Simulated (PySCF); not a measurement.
# Single-point calculation, with input and output: C₂H₄

C₂H₄, SMILES C=C, computed with M06-L/def2-TZVP, RKS (PySCF 2.14.0).

The geometry comes from this level: PBE0-D4/def2-TZVP.

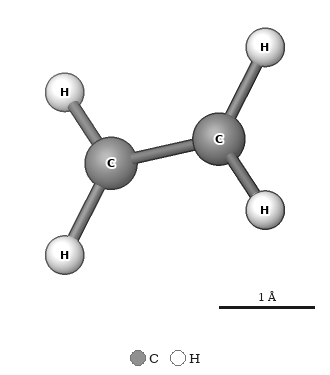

Figure 1. The structure as given in the input (ball-and-stick view, seen at a tilt).

Input (job.py)
```python
from pyscf import gto, dft

system = gto.Mole()
system.atom = 'start.xyz'
system.verbose = 4
system.max_memory = 1860
system.basis = 'def2-tzvp'
system.build()

myscf = dft.RKS(system, xc='m06-l')
myscf.conv_tol = 1e-10
myscf.grids.level = 5
myscf.kernel()
if not myscf.converged:
    myscf = myscf.newton().run(myscf.mo_coeff, myscf.mo_occ)

e_tot = myscf.e_tot
print('E = %.10f Eh' % e_tot)
```

File start.xyz
```
6
C2H4
C     -0.087440    -0.639940    -0.142820
C      0.087490     0.639940     0.142810
H      0.031980    -1.412740     0.608940
H     -0.357440    -0.969100    -1.140500
H     -0.032090     1.412740    -0.608910
H      0.357510     0.969090     1.140480
```

Run as:
```bash
OMP_NUM_THREADS=1 python job.py
```

Log
```
PySCF version 2.14.0

[INPUT] num. atoms = 6
[INPUT] num. electrons = 16
[INPUT] charge = 0
[INPUT] spin (= nelec alpha-beta = 2S) = 0
[INPUT] symmetry False subgroup None
[INPUT] Mole.unit = angstrom
[INPUT] Symbol           X                Y                Z      unit          X                Y                Z       unit  Magmom
[INPUT]  1 C     -0.087440000000  -0.639940000000  -0.142820000000 AA   -0.165237652332  -1.209311336154  -0.269890685110 Bohr   0.0
[INPUT]  2 C      0.087490000000   0.639940000000   0.142810000000 AA    0.165332138638   1.209311336154   0.269871787849 Bohr   0.0
[INPUT]  3 H      0.031980000000  -1.412740000000   0.608940000000 AA    0.060433441464  -2.669691685218   1.150729826293 Bohr   0.0
[INPUT]  4 H     -0.357440000000  -0.969100000000  -1.140500000000 AA   -0.675463705965  -1.831333587316  -2.155232645066 Bohr   0.0
[INPUT]  5 H     -0.032090000000   1.412740000000  -0.608910000000 AA   -0.060641311337   2.669691685218  -1.150673134509 Bohr   0.0
[INPUT]  6 H      0.357510000000   0.969090000000   1.140480000000 AA    0.675595986793   1.831314690055   2.155194850544 Bohr   0.0

nuclear repulsion = 33.4864174548247
number of shells = 38
number of NR pGTOs = 124
number of NR cGTOs = 86
basis = def2-tzvp
ecp = {}

******** <class 'pyscf.dft.rks.RKS'> ********
method = RKS
initial guess = minao
damping factor = 0
level_shift factor = 0
DIIS = <class 'pyscf.scf.diis.CDIIS'>
diis_start_cycle = 1
diis_space = 8
diis_damp = 0
SCF conv_tol = 1e-10
SCF conv_tol_grad = None
SCF max_cycles = 50
direct_scf = True
direct_scf_tol = 1e-13
XC library pyscf.dft.libxc version 7.0.0
    S. Lehtola, C. Steigemann, M. J.T. Oliveira, and M. A.L. Marques.,  SoftwareX 7, 1–5 (2018)
XC functionals = m06-l
    Y. Zhao and D. G. Truhlar.,  Theor. Chem. Acc. 120, 215 (2008)
radial grids:
    Treutler-Ahlrichs [JCP 102, 346 (1995); DOI:10.1063/1.469408] (M4) radial grids

becke partition: Becke, JCP 88, 2547 (1988); DOI:10.1063/1.454033
pruning grids: <function nwchem_prune>
grids dens level: 5
symmetrized grids: False
atomic radii adjust function: <function treutler_atomic_radii_adjust>
small_rho_cutoff = 0
Set gradient conv threshold to 1e-05
Initial guess from minao.
tot grids = 180120
init E= -78.5501870902552
  HOMO = -0.339631415463707  LUMO = -0.0964040965696142  gap/eV = 6.61855
cycle= 1 E= -78.5628733360647  delta_E= -0.0127  |g|= 0.375  |ddm|= 1.65
  HOMO = -0.167591972649827  LUMO = 0.0437945139635474  gap/eV = 5.75212
cycle= 2 E= -78.5391249323935  delta_E= 0.0237  |g|= 0.49  |ddm|= 0.574
  HOMO = -0.250758475969221  LUMO = -0.0197667062138542  gap/eV = 6.28561
cycle= 3 E= -78.6020752809083  delta_E= -0.063  |g|= 0.00968  |ddm|= 0.364
  HOMO = -0.252283657230965  LUMO = -0.0215721503067172  gap/eV = 6.27798
cycle= 4 E= -78.6020959582235  delta_E= -2.07e-05  |g|= 0.00222  |ddm|= 0.0408
  HOMO = -0.25255692762228  LUMO = -0.0217087506532927  gap/eV = 6.28170
cycle= 5 E= -78.6020974209357  delta_E= -1.46e-06  |g|= 0.000748  |ddm|= 0.00621
  HOMO = -0.252699939135379  LUMO = -0.0218907570491922  gap/eV = 6.28064
cycle= 6 E= -78.6020975639707  delta_E= -1.43e-07  |g|= 0.000156  |ddm|= 0.00162
  HOMO = -0.252731277415563  LUMO = -0.0219156138529648  gap/eV = 6.28081
cycle= 7 E= -78.6020975673186  delta_E= -3.35e-09  |g|= 0.000109  |ddm|= 0.000529
  HOMO = -0.252732320126032  LUMO = -0.021916600250055  gap/eV = 6.28082
cycle= 8 E= -78.6020975703003  delta_E= -2.98e-09  |g|= 3.31e-05  |ddm|= 8.77e-05
  HOMO = -0.252732687672601  LUMO = -0.0219172393224838  gap/eV = 6.28081
cycle= 9 E= -78.6020975706058  delta_E= -3.05e-10  |g|= 9.31e-07  |ddm|= 3.43e-05
  HOMO = -0.252732702885275  LUMO = -0.0219172448200027  gap/eV = 6.28081
cycle= 10 E= -78.6020975706058  delta_E= -4.26e-14  |g|= 8.67e-08  |ddm|= 3.87e-06
  HOMO = -0.2527327268145  LUMO = -0.0219172624942559  gap/eV = 6.28081
```

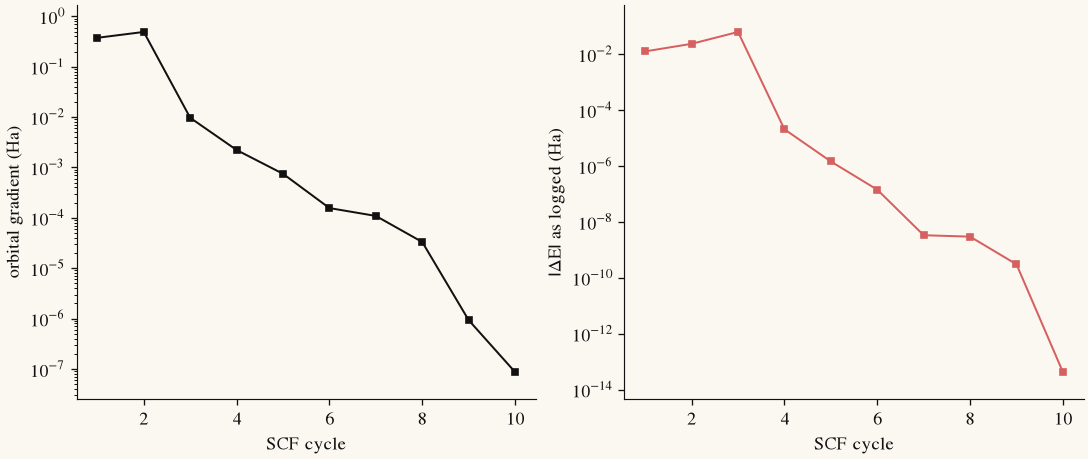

Figure 2. Convergence of the self-consistent field: orbital gradient and size of the energy change against the SCF cycle. The residual falls almost steadily, with no more than small rises.

```
Extra cycle  E= -78.6020975706055  delta_E= 2.84e-13  |g|= 5.99e-08  |ddm|= 3.05e-07
converged SCF energy = -78.6020975706055
E = -78.6020975706 Eh
```

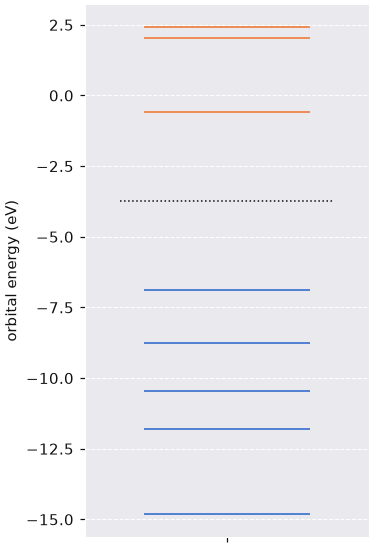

Figure 3. Orbital energies near the frontier; the dotted line parts filled from empty levels, and levels within 0.02 eV of each other stand side by side. Highest filled −6.88 eV, lowest empty −0.60 eV, 6.28 eV apart.

Key numbers

- outcome: converged
- total energy: −78.602098 hartree
- basis functions: 86
- HOMO: −6.88 eV
- LUMO: −0.60 eV
- dipole moment: 0.00 D
- hardware: 1 thread of Arm Neoverse V2, 24 GiB of memory available, shared host
- wall time: 19 s
- peak memory: 0.47 GiB
